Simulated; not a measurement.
Single-point calculation of SrHfO$_{3}$

The run: single-point calculation of SrHfO$_{3}$ (I4/mcm, 40 atoms in the cell). Method and program: DFT PBE, scalar-relativistic, plane waves, PAW, no spin polarisation.

The structure derives from a Materials Project entry. It belongs to a series of runs on one base structure; here: the perfect crystal in a cell of 40 atoms.

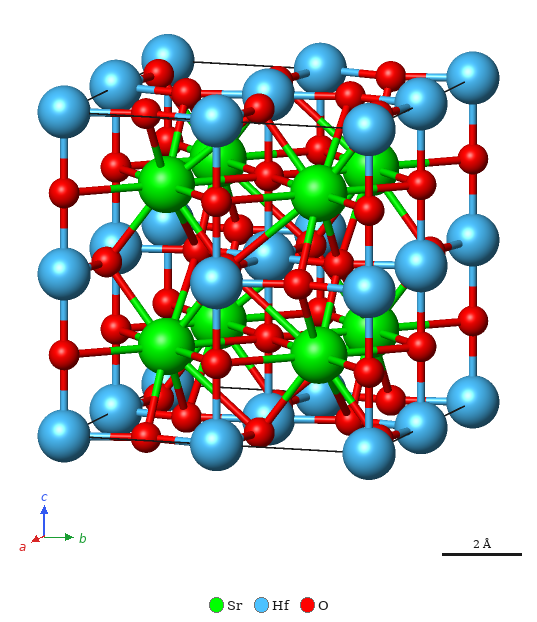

**Figure 1.** The structure as given in the input (ball-and-stick view of the cell of the calculation, seen slightly off an axis).

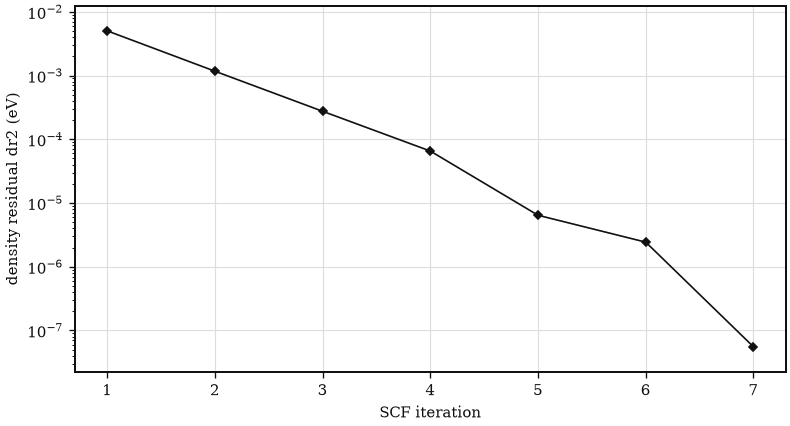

**Figure 2.** Convergence of the self-consistent field: density residual dr2 against the SCF iteration. The residual falls at every step.

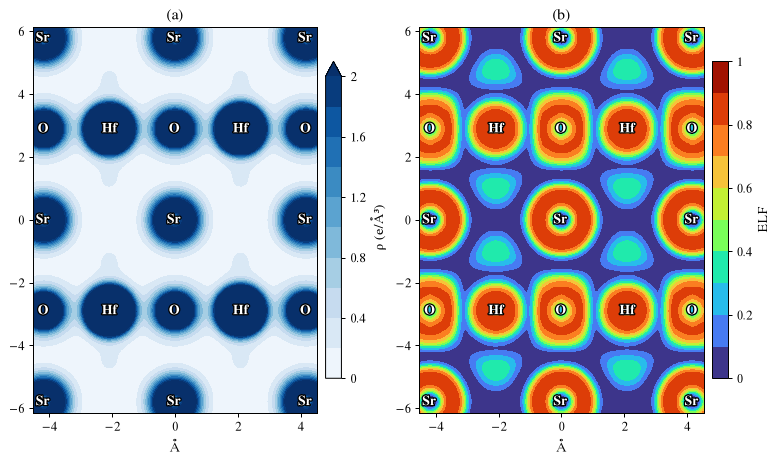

**Figure 3.** (a) valence charge density (pseudo); (b) ELF on the (110) plane of the calculation cell. Atoms in the plane: Sr, Hf and O. Hf–O (2.09 Å): the density is about 0.76 e/Å³ at the midpoint; the ELF peaks at about 0.85 in the valence shell of O, 0.6 Å from its nucleus, and drops to about 0.15 between the two atoms. Away from the nuclei the density in this plane falls to 0.06 e/Å³ at its lowest. The strong features right at Sr and Hf lie inside the PAW spheres (semicore, d or f shells) and say nothing about bonding. The fields are those of the smooth PAW valence density.

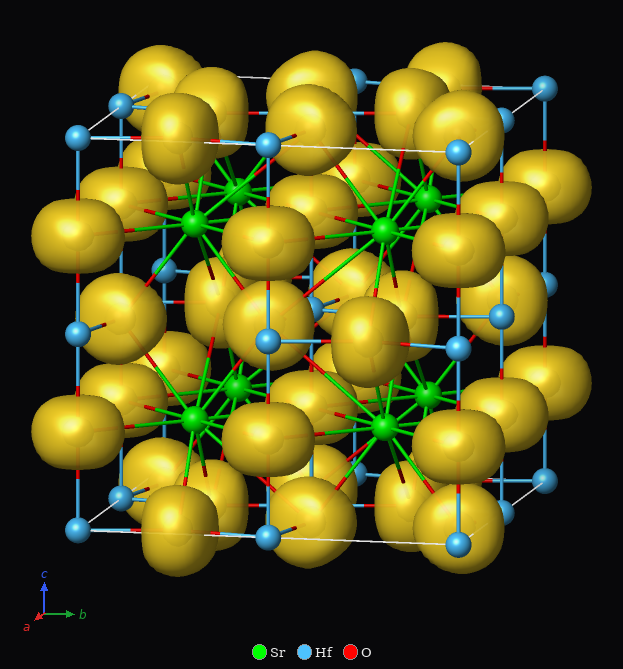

**Figure 4.** Isosurface of the electron localisation function at 0.65 (yellow), seen slightly off an axis. Only the valence region is drawn (cores and ρ < 0.01 e/Å³ removed). Sticks mark near contacts. The outline is the calculation cell. Along the contacts the grid gives the following. Hf–O (2.09 Å): the ELF peaks at about 0.85 in the valence shell of O, 0.6 Å from its nucleus, and drops to about 0.15 between the two atoms. Sr–O (2.63 Å): the ELF is about 0.10 at the midpoint, which marks a closed-shell, largely ionic contact.

The input that produced these results follows, with the program's output.

Input
```yaml
crystal:
  lattice:
    - [-5.7883474361, 5.7883474361, 0.0]
    - [5.7883474361, 5.7883474361, 0.0]
    - [0.0, 0.0, -8.349909432]
  atoms:
    - { symbol: Sr, position: [0.25, 0.25, 0.25] }
    - { symbol: Sr, position: [0.75, 0.25, 0.75] }
    - { symbol: Sr, position: [0.75, 0.75, 0.25] }
    - { symbol: Sr, position: [0.25, 0.75, 0.75] }
    - { symbol: Sr, position: [0.75, 0.25, 0.25] }
    - { symbol: Sr, position: [0.25, 0.25, 0.75] }
    - { symbol: Sr, position: [0.25, 0.75, 0.25] }
    - { symbol: Sr, position: [0.75, 0.75, 0.75] }
    - { symbol: Hf, position: [0.5, 0.0, 0.0] }
    - { symbol: Hf, position: [0.0, 0.0, 0.5] }
    - { symbol: Hf, position: [0.0, 0.5, 0.0] }
    - { symbol: Hf, position: [0.5, 0.5, 0.5] }
    - { symbol: Hf, position: [0.0, 0.0, 1.0] }
    - { symbol: Hf, position: [0.5, 0.0, 0.5] }
    - { symbol: Hf, position: [0.5, 0.5, 0.0] }
    - { symbol: Hf, position: [0.0, 0.5, 0.5] }
    - { symbol: O, position: [0.75, 0.445252783, 0.5] }
    - { symbol: O, position: [0.25, 0.445252783, 0.0] }
    - { symbol: O, position: [0.25, 0.945252783, 0.5] }
    - { symbol: O, position: [0.75, 0.945252783, 0.0] }
    - { symbol: O, position: [0.445252783, 0.25, 0.5] }
    - { symbol: O, position: [0.945252783, 0.25, 0.0] }
    - { symbol: O, position: [0.945252783, 0.75, 0.5] }
    - { symbol: O, position: [0.445252783, 0.75, 0.0] }
    - { symbol: O, position: [0.554747217, 0.25, 1.0] }
    - { symbol: O, position: [0.054747217, 0.25, 0.5] }
    - { symbol: O, position: [0.054747217, 0.75, 1.0] }
    - { symbol: O, position: [0.554747217, 0.75, 0.5] }
    - { symbol: O, position: [0.25, 0.054747217, 1.0] }
    - { symbol: O, position: [0.75, 0.054747217, 0.5] }
    - { symbol: O, position: [0.75, 0.554747217, 0.0] }
    - { symbol: O, position: [0.25, 0.554747217, 0.5] }
    - { symbol: O, position: [0.5, 0.0, 0.75] }
    - { symbol: O, position: [0.0, 0.0, 0.25] }
    - { symbol: O, position: [0.0, 0.5, 0.75] }
    - { symbol: O, position: [0.5, 0.5, 0.25] }
    - { symbol: O, position: [0.5, 0.0, 0.25] }
    - { symbol: O, position: [0.0, 0.0, 0.75] }
    - { symbol: O, position: [0.0, 0.5, 0.25] }
    - { symbol: O, position: [0.5, 0.5, 0.75] }
basis:
  ecutwfc: 420
  xc_grid: 2
kpoints:
  mp_grid: { grid: [2, 2, 2], shift: [0.5, 0.5, 0.5] }
hamiltonian:
  xc: pbe
scf:
  occupations: { method: gaussian, width: 0.02 }
output:
  forces: true
  stress: true
  eigenvalues: true
  write_density: true
  write_potential: true
  elf: true
  volumetric_format: npy
```

Command:
```bash
dft run input.yaml --threads 8 --pin off --max-ram 16384MiB --backend cpu --events-out ev --progress --plain --runs-dir out
```

What the program printed
```
Engine: dft, aarch64-unknown-linux-gnu
Pseudopotentials: kind: paw
Pseudopotential: Sr, paw, valence charge 10, recommended cutoff 420 eV (normal), Sr.paw
Pseudopotential: Hf, paw, valence charge 26, recommended cutoff 420 eV (normal), Hf.paw
Pseudopotential: O, paw, valence charge 6, recommended cutoff 420 eV (normal), O.paw
Functional definition: PBE
  parameter kappa = 0.804
  parameter beta = 0.06672455060314922
  exchange = pbe_x(kappa = kappa, mu = beta*pi^2/3)
  correlation = pbe_c(beta = beta)
Crystal: 40 atoms, lattice volume = 559.527 Å³
Basis set: ecut = 420 eV, 10955 PW (Γ), exchange–correlation on 120×120×120 points (8 copies of the dense FFT grid, shifted against one another)
Bands: 260, of which v1, the nominal top of the filled ones, is band 216 counted from 1 (215 counted from 0)
Symmetry: 64 space group operations
Space group: I4/mcm (ITA 140), of the structure as read, at distance tolerance 8.2e-5 Å
k-points: 1 of 8
Non-local potential: Sr, projectors of the file, l = 0: 3, l = 1: 2, l = 2: 2
Non-local potential: Hf, projectors of the file, l = 0: 3, l = 1: 2, l = 2: 2, l = 3: 3
Non-local potential: O, projectors of the file, l = 0: 2, l = 1: 2, l = 2: 1
PAW form: soft (Blöchl's): semilocal exchange-correlation on the pseudo side does not see the compensation charge
PAW one-centre angular grid: Sr, 110 points (default); XC on 64 Gauss nodes
PAW one-centre angular grid: Hf, 590 points (default); XC on 64 Gauss nodes
PAW one-centre angular grid: O, 110 points (default); XC on 64 Gauss nodes
Initial density: superposition of atomic densities (neutral atoms: chi_scale 0, normalization atom), corrected by the library's trained network
Initial wavefunctions: pseudopotential atomic-orbital guess
Functional: x = pbe(κ = 0.804, μ = 0.2195149727645171), c = pbe(β = 0.06672455060314922)
SCF iter   1: F=—  HF=-167816.849987 eV  |F-HF|=—  |Δ(HF+E_count)|=         —  Δρ=1.28e-3  dr2=5.03e-3  ethr=1.77e-3  ⟨swp⟩=7.0  Hψ=1042  notcnv=0  defer=20
preconditioner: auto → Resta (q_TF=auto, 2.613 Å⁻¹)  ε∞=4.4  [insulator: Δε(μ)=4.778 eV  Ē_g=16.975 eV  σ=0.020 eV  W_gap=1.00  n_scr=170 (ndim 8)  ℏωp=31.4 eV  f_vac=0.014  D(μ)=0.00/eV (n_scr^D=0)  ε∞_Penn≈4.4]
SCF iter   2: F=—  HF=-167816.887250 eV  |F-HF|=—  |Δ(HF+E_count)|=   3.73e-2  Δρ=6.08e-4  dr2=1.17e-3  ethr=1.16e-6  ⟨swp⟩=3.0  Hψ=693  notcnv=0  defer=35
SCF iter   3: F=—  HF=-167816.888415 eV  |F-HF|=—  |Δ(HF+E_count)|=   1.17e-3  Δρ=3.06e-4  dr2=2.75e-4  ethr=2.70e-7  ⟨swp⟩=2.0  Hψ=398  notcnv=0  defer=35
SCF iter   4: F=—  HF=-167816.888555 eV  |F-HF|=—  |Δ(HF+E_count)|=   1.39e-4  Δρ=1.18e-4  dr2=6.53e-5  ethr=6.37e-8  ⟨swp⟩=2.0  Hψ=398  notcnv=0  defer=35
SCF iter   5: F=—  HF=-167816.888843 eV  |F-HF|=—  |Δ(HF+E_count)|=   2.89e-4  Δρ=3.52e-5  dr2=6.42e-6  ethr=1.51e-8  ⟨swp⟩=2.0  Hψ=422  notcnv=0  defer=35
SCF iter   6: F=—  HF=-167816.888846 eV  |F-HF|=—  |Δ(HF+E_count)|=   3.00e-6  Δρ=2.19e-5  dr2=2.43e-6  ethr=1.49e-9  ⟨swp⟩=2.0  Hψ=398  notcnv=0  defer=35
SCF iter   7: F=-167816.888846 eV  HF=-167816.888846 eV  |F-HF|=3.22e-8  |Δ(HF+E_count)|=   4.57e-7  Δρ=3.16e-6  dr2=5.54e-8  ethr=2.31e-11  ⟨swp⟩=17.0  Hψ=2526  notcnv=0
SCF 1 converged in 7 iterations: F = -167816.888846 eV  dr2 = 5.54e-8
  greatest PAW one-centre occupation: 0.999 electrons in one spin orbital (limit 2), on the Hf atom at site 15 (counted from 0), in its partial waves of l = 0
SCF converged after 7 iterations
Free energy (F): -167816.888846 eV
Harris-Foulkes:  -167816.888846 eV  (|F-HF|=3.22e-8)
Internal energy: -167816.888846 eV  (E = F + TS)
E sigma→0 (E₀):  -167816.888846 eV
Fermi energy:    12.882026 eV
--- Per-component energies (eV) ---
  E_band       = -1051.124341
  E_kinetic    = 9542.778706
  E_local      = -65210.516317  (includes V_loc(G=0)·N_el)
  E_nonlocal   = -7175.847025
  E_hartree    = 28645.997201
  E_xc         = -5573.136895
  E_vxc        = -5705.443232  (∫ρ·V_xc dr)
  E_paw        = -80772.175946  (= ΣΔE_a)
  E_vpaw       = 10205.851304  (= ΣTr[D̂ρ^β])
  E_aug_tail   = 0.059360  (compensation charges beyond the density's cutoff)
  E_ewald      = -47274.047928
  E_smearing   = -0.000000  (= −TS)
  E_closure    = -0.000000  (closes the sum)
  Σ components = -167816.888846   (vs F -167816.888846, Δ=0.00e0)
--- Forces (eV/Å), atoms counted from 1 ---
  atom   1  Sr     0.00000000     0.00000000     0.00000000
  atom   2  Sr    -0.00000000    -0.00000000    -0.00000000
  atom   3  Sr    -0.00000000     0.00000000     0.00000000
  atom   4  Sr    -0.00000000     0.00000000    -0.00000000
  atom   5  Sr     0.00000000     0.00000000    -0.00000000
  atom   6  Sr     0.00000000    -0.00000000     0.00000000
  atom   7  Sr     0.00000000    -0.00000000    -0.00000000
  atom   8  Sr     0.00000000     0.00000000     0.00000000
  atom   9  Hf    -0.00000000     0.00000000    -0.00000000
  atom  10  Hf    -0.00000000     0.00000000    -0.00000000
  atom  11  Hf     0.00000000     0.00000000    -0.00000000
  atom  12  Hf    -0.00000000     0.00000000    -0.00000000
  atom  13  Hf     0.00000000    -0.00000000    -0.00000000
  atom  14  Hf     0.00000000     0.00000000    -0.00000000
  atom  15  Hf     0.00000000     0.00000000    -0.00000000
  atom  16  Hf     0.00000000    -0.00000000    -0.00000000
  atom  17  O      0.00123736     0.00123736     0.00000000
  atom  18  O      0.00123736     0.00123736    -0.00000000
  atom  19  O      0.00123736     0.00123736    -0.00000000
  atom  20  O      0.00123736     0.00123736     0.00000000
  atom  21  O     -0.00123736     0.00123736     0.00000000
  atom  22  O     -0.00123736     0.00123736    -0.00000000
  atom  23  O     -0.00123736     0.00123736    -0.00000000
  atom  24  O     -0.00123736     0.00123736     0.00000000
  atom  25  O      0.00123736    -0.00123736    -0.00000000
  atom  26  O      0.00123736    -0.00123736     0.00000000
  atom  27  O      0.00123736    -0.00123736     0.00000000
  atom  28  O      0.00123736    -0.00123736    -0.00000000
  atom  29  O     -0.00123736    -0.00123736    -0.00000000
  atom  30  O     -0.00123736    -0.00123736     0.00000000
  atom  31  O     -0.00123736    -0.00123736     0.00000000
  atom  32  O     -0.00123736    -0.00123736    -0.00000000
  atom  33  O     -0.00000000     0.00000000     0.00000000
  atom  34  O      0.00000000     0.00000000    -0.00000000
  atom  35  O     -0.00000000     0.00000000    -0.00000000
  atom  36  O      0.00000000    -0.00000000     0.00000000
  atom  37  O     -0.00000000     0.00000000    -0.00000000
  atom  38  O      0.00000000     0.00000000    -0.00000000
  atom  39  O      0.00000000    -0.00000000     0.00000000
  atom  40  O     -0.00000000    -0.00000000    -0.00000000
  max |Σ_I F_I| component: 4.91e-18 eV/Å
--- Stress (GPa, compression-positive) ---
       -0.012125      -0.000000       0.000000
       -0.000000      -0.012125      -0.000000
        0.000000       0.000000      -0.002147
  P = ⅓ Tr σ = -0.0088 GPa (-0.088 kbar)
--- Band table (eV) ---
  k-point 0: bands = ["-49.1257", "-49.1253", "-49.1251", "-49.1251", "-49.1248", "-49.1248", "-49.1246", "-49.1242", "-21.9964", "-21.9895", "-21.9895", "-21.9895", "-21.9813", "-21.9813", "-21.9813", "-21.9740", "-18.0334", "-18.0326", "-18.0326", "-18.0291", "-18.0061", "-18.0061", "-18.0054", "-18.0054", "-18.0051", "-18.0044", "-18.0020", "-18.0015", "-17.9451", "-17.9422", "-17.9422", "-17.9390", "-17.9130", "-17.9123", "-17.9105", "-17.9100", "-17.9097", "-17.9097", "-17.9068", "-17.9068",
      "-6.0926", "-6.0238", "-6.0238", "-5.9764", "-5.6973", "-5.6881", "-5.6881", "-5.6044", "-5.3794", "-5.3641", "-5.3641", "-5.3205", "-5.2275", "-5.2275", "-5.1693", "-5.1509", "-5.1109", "-5.1109", "-5.0477", "-5.0045", "-4.9853", "-4.9853", "-4.9378", "-4.9329", "-4.1299", "-4.0480", "-4.0326", "-4.0231", "-4.0231", "-3.9388", "-3.9315", "-3.9315", "-3.8655", "-3.8371", "-3.8214", "-3.7993", "-3.7993", "-3.7601", "-3.7365", "-3.7365",
      "-3.7238", "-3.6653", "-3.6588", "-3.6588", "-3.5579", "-3.3944", "-3.3734", "-3.3734", "1.0116", "1.0147", "1.0147", "1.0180", "1.0184", "1.0201", "1.0201", "1.0201", "1.0211", "1.0223", "1.0250", "1.0250", "1.0336", "1.0344", "1.0344", "1.0345", "1.0347", "1.0347", "1.0347", "1.0349", "1.0370", "1.0370", "1.0371", "1.0377", "1.0387", "1.0392", "1.0416", "1.0418", "1.0429", "1.0429", "1.0433", "1.0433",
      "1.0442", "1.0442", "1.0461", "1.0462", "1.0465", "1.0465", "1.0491", "1.0493", "1.0494", "1.0494", "1.0509", "1.0509", "1.0857", "1.0877", "1.0877", "1.0933", "1.0933", "1.0957", "1.0960", "1.0984", "1.0984", "1.0994", "1.1002", "1.1006", "6.9077", "6.9179", "6.9179", "7.0846", "7.0910", "7.1569", "7.1569", "7.2441", "7.2441", "7.3360", "7.3745", "7.3745", "7.4185", "7.4488", "7.4518", "7.5408",
      "7.7516", "7.7517", "8.0230", "8.1276", "8.1276", "8.2215", "8.3031", "8.3031", "8.3453", "8.4080", "8.4365", "8.4365", "8.5396", "8.5941", "8.5941", "8.6382", "8.6382", "8.6383", "8.7331", "8.7698", "8.7900", "8.7900", "8.8027", "9.2499", "9.2622", "9.2692", "9.2800", "9.2800", "9.4885", "9.4885", "9.5128", "9.6981", "9.6981", "9.7459", "9.7614", "9.8017", "9.8017", "9.8154", "9.8781", "9.9309",
      "9.9309", "9.9363", "9.9392", "9.9688", "9.9688", "10.0697", "10.1398", "10.1398", "10.3061", "10.3195", "10.3795", "10.3861", "10.4628", "10.4628", "10.4792", "10.4844", "15.2797", "15.3075", "15.5633", "15.5633", "15.6125", "15.8573", "16.2943", "16.3139", "16.3916", "16.4898", "16.5070", "16.5070", "16.6326", "16.6326", "16.7334", "16.7334", "16.8891", "16.8891", "17.1153", "17.1227", "17.1976", "17.2331", "17.3712", "17.3997",
      "17.4101", "17.4143", "17.4143", "17.4159", "17.7001", "17.7001", "17.9306", "18.0273", "18.0273", "18.0731", "18.1729", "18.1729", "18.1814", "18.3250", "18.3817", "18.3856", "18.3856", "18.3992", "18.6114", "18.6114"]
```

Results in brief

| quantity | value |
| --- | --- |
| outcome | converged |
| space group (tolerance 0.01 Å) | I4/mcm (140) |
| electrons treated | 432 |
| free energy | −167816.8888 eV |
| Fermi energy | 12.882 eV |
| gap on the k-point mesh | 4.80 eV |
| pressure | −0.01 GPa |
| largest force (length of the vector) | 0.002 eV/Å |
| hardware | 8 threads of Arm Neoverse V1, 24 GiB of memory available, shared host |
| wall time | 3.7 s (CPU time 24 s) |
| peak memory | 1.1 GiB |

Remarks

Spin–orbit coupling is left out, which matters for Hf.
